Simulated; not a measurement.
# Knight shifts in ScCu

Wanted: spin susceptibility and spin part of the Knight shift of ScCu, from the response to a Zeeman field.

Program: an electronic-structure code. Level of theory: DFT, PBE, plane-wave PAW, default files (PAW set soft_2), collinear spin, scalar-relativistic. Results are calculated unless marked as measured.

**1. Set-up**

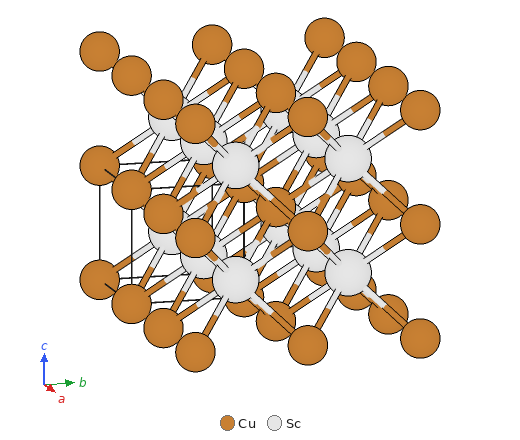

The starting structure, seen slightly off an axis (copper orange, scandium white). 3×2×2 cells are drawn. Some periodic images of atoms are drawn too.

Structure file:

```cif
data_structure
_symmetry_space_group_name_H-M 'P 1'
_symmetry_Int_Tables_number 1
_cell_length_a 3.2560
_cell_length_b 3.2560
_cell_length_c 3.2560
_cell_angle_alpha 90.000
_cell_angle_beta 90.000
_cell_angle_gamma 90.000
_cell_volume 34.52
loop_
_atom_site_label
_atom_site_type_symbol
_atom_site_fract_x
_atom_site_fract_y
_atom_site_fract_z
_atom_site_occupancy
Cu1 Cu 0.00000 0.00000 0.00000 1
Sc2 Sc 0.50000 0.50000 0.50000 1
```

The cell is an entry of the Crystallography Open Database; it need not be the form that is stable at ambient conditions.

**2. The crystal in a Zeeman field**

A field acting on the spins alone polarises the electrons at the Fermi level, and through exchange the cores. The spin density that this leaves at a nucleus gives the contact field (2μ₀/3) μB ρ_s, and its ratio to B is the isotropic contact shift K; the spin-dipolar anisotropy is not included. The field, 400 T, is far above laboratory fields so that the moment stands clear of numerical noise; it splits the spins by 46 meV, against a smearing of 100 meV. The net moment comes from states near the Fermi level, so the mesh must be dense.

input.yaml reads:

```yaml
crystal:
  lattice:
    - [3.256, 0.0, 0.0]
    - [0.0, 3.256, 0.0]
    - [0.0, 0.0, 3.256]
  atoms:
    - { symbol: Cu, position: [0.0, 0.0, 0.0] }
    - { symbol: Sc, position: [0.5, 0.5, 0.5] }
kpoints:
  mp_grid: { grid: [17, 17, 17] }
scf:
  lower_state_search: "off"
  occupations: { method: fermi_dirac, width: 0.1 }
  convergence: { dr2_threshold: 1.0e-10 }
hamiltonian:
  xc: pbe
output:
  efg:
    contact_densities: true
    quadrupole_moments_barn: { Cu: -0.22, Sc: -0.22 }
  forces: false
  dos: { de: 0.02 }
  write_density: true
  write_potential: true
  elf: true
  volumetric_format: npy
magnetization:
  spin_polarized: true
  magnetic_field: 400
```

Command:

```console
$ dft run input.yaml --threads 4 --pin off --max-ram 8192MiB --backend cpu --events-out ev --progress --plain --runs-dir out
```

Numbers of over 12 decimals in the logs are rounded to 6 here.

What it wrote:

```text
[a pick of lines, long numbers rounded; other set-up, energy and force rows are left out]
Functional definition: PBE
Basis set: ecut = 420 eV, 691 PW (Γ)
Symmetry: 48 space group operations
k-points: 165 of 4913
SCF iter   1: F=—  HF=-8770.869998 eV  |F-HF|=—  |Δ(HF+E_count)|=         —  Δρ=4.61e-1 (↑4.43e-1 ↓4.61e-1)  dr2=2.54e2  dr2_m=2.89e-2  M=0.163 μB ∫|m|=0.163 μB  β_m=1.00  ethr=3.10e-3  ⟨swp⟩=3.7  Hψ=23869  notcnv=0
preconditioner: auto → none  [metal: Δε(μ)=0.002 eV  Ē_g=3.548 eV  σ=0.100 eV  W_gap=0.00  n_scr=6 (ndim 8)  ℏωp=23.6 eV  f_vac=0.000  D(μ)=7.06/eV (n_scr^D=122)  sad-step TF]
SCF iter   2: F=—  HF=-8776.593354 eV  |F-HF|=—  |Δ(HF+E_count)|=    5.72e0  Δρ=2.23e-1 (↑2.06e-1 ↓2.23e-1)  dr2=3.50e1  dr2_m=2.73e-2  M=0.037 μB ∫|m|=0.037 μB  β_m=0.30  ethr=3.10e-3  ⟨swp⟩=4.0  Hψ=25774  notcnv=0
SCF iter   3: F=—  HF=-8763.733190 eV  |F-HF|=—  |Δ(HF+E_count)|=    1.29e1  Δρ=1.07e-1 (↑9.62e-2 ↓1.07e-1)  dr2=1.03e1  dr2_m=1.25e-2  M=0.037 μB ∫|m|=0.037 μB  β_m=0.30  ethr=3.10e-3  ⟨swp⟩=3.0  Hψ=19730  notcnv=0
SCF iter   4: F=—  HF=-8761.865787 eV  |F-HF|=—  |Δ(HF+E_count)|=    1.87e0  Δρ=4.79e-2 (↑4.07e-2 ↓4.79e-2)  dr2=2.48e0  dr2_m=5.69e-3  M=0.039 μB ∫|m|=0.039 μB  β_m=0.30  ethr=3.10e-3  ⟨swp⟩=2.2  Hψ=15978  notcnv=0
SCF iter   5: F=—  HF=-8760.267196 eV  |F-HF|=—  |Δ(HF+E_count)|=    1.60e0  Δρ=6.15e-2 (↑6.15e-2 ↓3.34e-2)  dr2=5.99e-1  dr2_m=6.42e-1  M=2.175 μB ∫|m|=2.175 μB  ethr=3.10e-3  ⟨swp⟩=2.5  Hψ=14003  notcnv=0
SCF iter   6: F=—  HF=-8761.340342 eV  |F-HF|=—  |Δ(HF+E_count)|=         —  Δρ=4.85e-2 (↑1.97e-2 ↓4.85e-2)  dr2=3.17e-1  dr2_m=3.12e-1  M=0.926 μB ∫|m|=0.927 μB  β_m=0.30  ethr=2.00e-3  ⟨swp⟩=2.0  Hψ=9695  notcnv=0
SCF iter   7: F=—  HF=-8761.379760 eV  |F-HF|=—  |Δ(HF+E_count)|=   3.94e-2  Δρ=3.20e-2 (↑3.20e-2 ↓2.38e-2)  dr2=1.48e-1  dr2_m=2.12e-1  M=0.722 μB ∫|m|=0.725 μB  β_m=0.30  ethr=1.06e-3  ⟨swp⟩=2.0  Hψ=11943  notcnv=0
SCF iter   8: F=—  HF=-8761.433713 eV  |F-HF|=—  |Δ(HF+E_count)|=   5.40e-2  Δρ=2.66e-2 (↑1.93e-2 ↓2.66e-2)  dr2=7.80e-2  dr2_m=1.47e-1  M=0.561 μB ∫|m|=0.564 μB  β_m=0.30  ethr=4.92e-4  ⟨swp⟩=2.0  Hψ=11497  notcnv=0
SCF iter   9: F=—  HF=-8761.474476 eV  |F-HF|=—  |Δ(HF+E_count)|=   4.08e-2  Δρ=1.78e-2 (↑1.62e-2 ↓1.78e-2)  dr2=9.53e-3  dr2_m=8.88e-2  M=0.463 μB ∫|m|=0.467 μB  β_m=0.30  ethr=2.60e-4  ⟨swp⟩=1.6  Hψ=9068  notcnv=0
SCF iter  10: F=—  HF=-8761.515167 eV  |F-HF|=—  |Δ(HF+E_count)|=   4.07e-2  Δρ=1.35e-2 (↑1.26e-2 ↓1.35e-2)  dr2=3.78e-2  dr2_m=4.82e-2  M=0.407 μB ∫|m|=0.412 μB  β_m=0.30  ethr=3.18e-5  ⟨swp⟩=2.0  Hψ=11969  notcnv=0
[...]
SCF iter  13: F=—  HF=-8761.575386 eV  |F-HF|=—  |Δ(HF+E_count)|=   3.05e-2  Δρ=1.67e-3 (↑1.03e-3 ↓1.67e-3)  dr2=4.64e-4  dr2_m=5.36e-4  M=0.090 μB ∫|m|=0.093 μB  β_m=0.80  ethr=2.37e-7  ⟨swp⟩=3.1  Hψ=14793  notcnv=0
SCF iter  14: F=—  HF=-8761.577132 eV  |F-HF|=—  |Δ(HF+E_count)|=         —  Δρ=2.18e-3 (↑2.18e-3 ↓1.82e-3)  dr2=4.60e-3  dr2_m=1.48e-4  M=0.033 μB ∫|m|=0.033 μB  β_m=0.80  ethr=2.37e-7  ⟨swp⟩=4.2  Hψ=21420  notcnv=0
SCF iter  15: F=—  HF=-8761.591756 eV  |F-HF|=—  |Δ(HF+E_count)|=   1.46e-2  Δρ=1.01e-2 (↑9.93e-3 ↓1.01e-2)  dr2=1.10e-1  dr2_m=3.82e-5  M=0.043 μB ∫|m|=0.043 μB  β_m=0.35  ethr=2.37e-7  ⟨swp⟩=3.0  Hψ=17977  notcnv=0  recentre
SCF iter  16: F=—  HF=-8761.576599 eV  |F-HF|=—  |Δ(HF+E_count)|=   1.52e-2  Δρ=9.57e-4 (↑9.57e-4 ↓7.31e-4)  dr2=5.72e-4  dr2_m=7.01e-5  M=0.037 μB ∫|m|=0.037 μB  β_m=0.47  ethr=2.37e-7  ⟨swp⟩=3.1  Hψ=15551  notcnv=0
SCF iter  17: F=—  HF=-8761.576579 eV  |F-HF|=—  |Δ(HF+E_count)|=   1.98e-5  Δρ=2.57e-4 (↑2.04e-4 ↓2.57e-4)  dr2=2.50e-6  dr2_m=1.63e-5  M=0.043 μB ∫|m|=0.043 μB  β_m=0.54  ethr=2.37e-7  ⟨swp⟩=2.2  Hψ=11875  notcnv=0
SCF iter  18: F=—  HF=-8761.576603 eV  |F-HF|=—  |Δ(HF+E_count)|=   2.33e-5  Δρ=8.64e-5 (↑8.64e-5 ↓4.60e-5)  dr2=8.34e-7  dr2_m=1.34e-6  M=0.048 μB ∫|m|=0.048 μB  β_m=0.77  ethr=8.34e-9  ⟨swp⟩=2.1  Hψ=10623  notcnv=0
SCF iter  19: F=—  HF=-8761.576605 eV  |F-HF|=—  |Δ(HF+E_count)|=   2.17e-6  Δρ=2.65e-5 (↑9.01e-6 ↓2.65e-5)  dr2=5.55e-7  dr2_m=3.42e-8  M=0.049 μB ∫|m|=0.049 μB  β_m=0.69  ethr=2.78e-9  ⟨swp⟩=2.0  Hψ=9497  notcnv=0
SCF iter  20: F=—  HF=-8761.576605 eV  |F-HF|=—  |Δ(HF+E_count)|=   1.61e-8  Δρ=1.76e-5 (↑1.56e-5 ↓1.76e-5)  dr2=3.58e-7  dr2_m=4.33e-10  M=0.049 μB ∫|m|=0.049 μB  β_m=0.85  ethr=1.85e-9  ⟨swp⟩=2.0  Hψ=7981  notcnv=0
SCF iter  21: F=—  HF=-8761.576605 eV  |F-HF|=—  |Δ(HF+E_count)|=   4.86e-8  Δρ=8.56e-7 (↑7.51e-7 ↓8.56e-7)  dr2=7.56e-10  dr2_m=3.77e-12  M=0.049 μB ∫|m|=0.049 μB  β_m=0.90  ethr=1.19e-9  ⟨swp⟩=1.5  Hψ=7177  notcnv=0
SCF iter  22: F=-8761.576605 eV  HF=-8761.576605 eV  |F-HF|=9.09e-12  |Δ(HF+E_count)|=  1.09e-11  Δρ=7.55e-8 (↑7.22e-8 ↓7.55e-8)  dr2=7.17e-12  dr2_m=6.51e-13  M=0.049 μB ∫|m|=0.049 μB  ethr=1.00e-12  ⟨swp⟩=1.6  Hψ=17690  notcnv=0
SCF converged after 22 iterations
Magnetization: 0.0494 μB (15.0247 up, 14.9753 down)
Absolute magnetization: 0.0496 μB (∫|ρ↑−ρ↓|, with the PAW one-centre terms)
Per-site moments (μB) at R_I (Å): [(0.010126, 1.163159), (0.020006, 1.163159)]
Free energy (F): -8761.576605 eV
Fermi energy:    12.623476 eV
--- PAW observables at the nuclei: V_zz in 10²¹ V/m², potentials from the cell's mean, atoms counted from 1 ---
  atom   1  Cu V_zz =    -0.000000   η = 0.0000   by run symmetry: forbidden   C_q = +0.0000 MHz
            electrostatic potential = -3757.610269 V   contact ρ = 147576.550107 e/Å³   contact ρ_s (e/Å³): all electrons +0.011461, valence +0.020584
  atom   2  Sc V_zz =    +0.000000   η = 0.0000   by run symmetry: forbidden   C_q = -0.0000 MHz
            electrostatic potential = -2371.380382 V   contact ρ = 48561.174025 e/Å³   contact ρ_s (e/Å³): all electrons +0.040254, valence +0.059731
--- Band table (eV; the first three rows and the last of 330) ---
  k-point 0 ↑: bands = ["-100.3652", "-57.7202", "-57.7202", "-57.7202", "-37.0903", "-15.6048", "-15.6048", "-15.6048", "5.5117", "8.8039", "8.8039", "9.6621", "9.6621", "9.6621", "13.1450", "13.1450", "15.7694", "15.7694", "15.7694", "19.3569"]
  k-point 1 ↑: bands = ["-100.3652", "-57.7203", "-57.7202", "-57.7202", "-37.0896", "-15.6128", "-15.6042", "-15.6042", "5.5681", "8.8165", "8.8194", "9.6581", "9.6581", "9.6654", "13.1384", "13.1429", "15.6706", "15.6706", "15.7664", "19.0795"]
  k-point 2 ↑: bands = ["-100.3652", "-57.7205", "-57.7202", "-57.7202", "-37.0875", "-15.6357", "-15.6023", "-15.6023", "5.7359", "8.8533", "8.8637", "9.6467", "9.6467", "9.6749", "13.1190", "13.1208", "15.4194", "15.4194", "15.7577", "18.4285"]
  k-point 164 ↓: bands = ["-100.3138", "-57.6711", "-57.6711", "-57.6711", "-36.9654", "-15.7103", "-15.7101", "-15.7101", "9.2356", "9.2459", "9.2459", "10.0409", "10.0409", "11.1652", "11.2839", "11.2839", "15.8728", "16.4791", "16.4791", "18.5985"]
```

The job ended after 9.2 s (4 threads of Arm Neoverse V1, shared host; peak memory 0.51 GiB).

The moment is 0.0494 μB a cell, a spin susceptibility of 34.5 × 10⁻⁶ emu per mole of atoms. With 7.769 T for 1 e/Å³:

```tsv
site	nucleus	contact shift (ppm)	from valence states	rest (mostly cores)
Cu	63Cu	223	400	-177
Sc	45Sc	782	1160	-378
```

The split depends on the files: semicore shells that they treat as valence count in the first part.

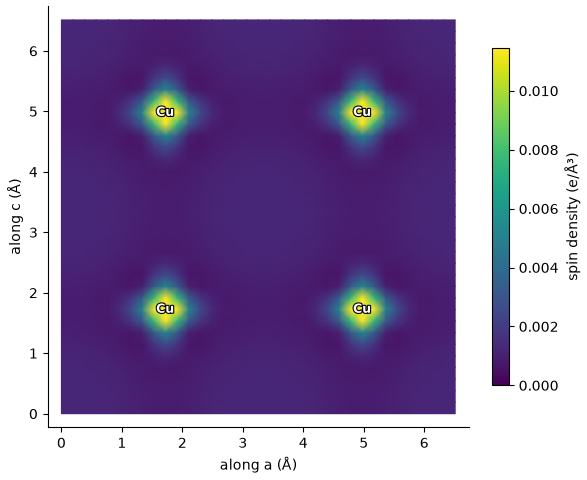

Spin density in the ac plane at fractional y = 0.000, with atoms of Cu within 0.2 Å of it. The map starts off the cell's origin, so that atoms lie inside it.

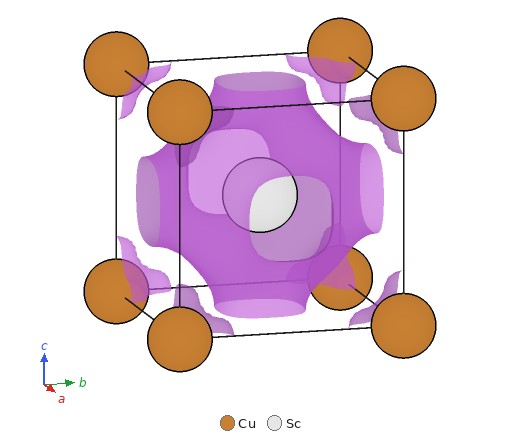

Surface of spin density = 0.0012 e/Å³, which holds about 70 % of the integral of its size.

**3. Is the response linear?**

The shift is a ratio that holds only while the moment grows in step with the field, so the field is doubled.

input.yaml: that of step 2 with these lines changed.

```diff
@@ -21,9 +21,4 @@
   forces: false
-  dos: { de: 0.02 }
-  write_density: true
-  write_potential: true
-  elf: true
-  volumetric_format: npy
 magnetization:
   spin_polarized: true
-  magnetic_field: 400
+  magnetic_field: 800
```

What it wrote:

```text
[a pick of lines, long numbers rounded; other set-up, energy and force rows are left out]
[...]
Basis set: ecut = 420 eV, 691 PW (Γ)
Symmetry: 48 space group operations
k-points: 165 of 4913
[...]
SCF converged after 21 iterations
Magnetization: 0.0993 μB (15.0497 up, 14.9503 down)
Absolute magnetization: 0.0996 μB (∫|ρ↑−ρ↓|, with the PAW one-centre terms)
Per-site moments (μB) at R_I (Å): [(0.020338, 1.163159), (0.040254, 1.163159)]
Free energy (F): -8761.578325 eV
Fermi energy:    12.622842 eV
[...]
atom   1  Cu V_zz =    +0.000000   η = 0.0000   by run symmetry: forbidden   C_q = -0.0000 MHz
[...]
atom   2  Sc V_zz =    +0.000000   η = 0.0000   by run symmetry: forbidden   C_q = -0.0000 MHz
[...]
```

The job ended after 7.9 s (4 threads; peak memory 0.5 GiB).

The moment goes from 0.0494 to 0.0993 μB, a factor of 2.01, and the shift of Cu from 223 to 221 ppm. The response is linear on all sites, to 3 % of the larger of shift and valence part or 3 ppm; the largest move is +5 ppm, on Sc.

**4. Other settings**

Each row names what differs in the settings from the first run, the PAW files staying the same unless named (PBE, default files (PAW set soft_2), mesh 17×17×17, fermi dirac smearing of 0.1 eV, cutoff 420 eV, 400 T). Shifts in ppm; times on 4 threads of Arm Neoverse V1, shared host.

```tsv
run	time	χ_s (10⁻⁶ emu/mol)	Cu	Sc
first run	9.2 s	34.5	223	782
fermi dirac 0.15 eV	8.5 s	39.8	78	869
50 T	8.6 s	34.4	223	780
volume × 0.960	8.3 s	33.0	297	794
fermi dirac 0.025 eV	8.2 s	40.4	63	787
mesh 9×9×9	2.7 s	36.0	-206	804
```

**5. Outcome**

```json
{"63Cu contact shift": "223 ppm", "45Sc contact shift": "782 ppm", "spin susceptibility": "34.5 × 10⁻⁶ emu per mole of atoms"}
```

**Reading.** The spin part of the Knight shift is 223 ppm on Cu and 782 ppm on Sc in the first run. For its size, with shifts under 60 ppm counted as 60, Cu moves most with the settings. Widening the smearing to 0.15 eV changes the shift of Cu by -145 ppm. No row of the table has a finer mesh on this cell, so the value may still hold a sampling error; the coarser mesh 9×9×9 differs by -429 ppm on Cu. Narrowing the smearing to 0.025 eV on the same mesh changes the shift of Cu by -159 ppm; a narrower smearing also needs a finer mesh, so this mixes a real change with noise. Over the rows of this table on the first cell the shift spans -206 to 223 ppm on Cu and 780 to 869 ppm on Sc. On Cu the runs differ even in sign. On Sc the cores give a negative part that offsets part of the valence part, as is usual where d states carry the induced moment. 1 further run of this session (failed, refused or on trial settings) is not shown. The orbital shift is left out; on d- and f-block metals such as Cu and Sc it can be large.

[Logs are printed without paths, hosts, clocks, repeated set-up lines and the standing remarks that a program may print on its own settings, such as how far it seeks lower states.]

[Hosts, paths, dates, database ids (printed as entryN), source tags and the programs' standing remarks are cut or masked in the printed files.]
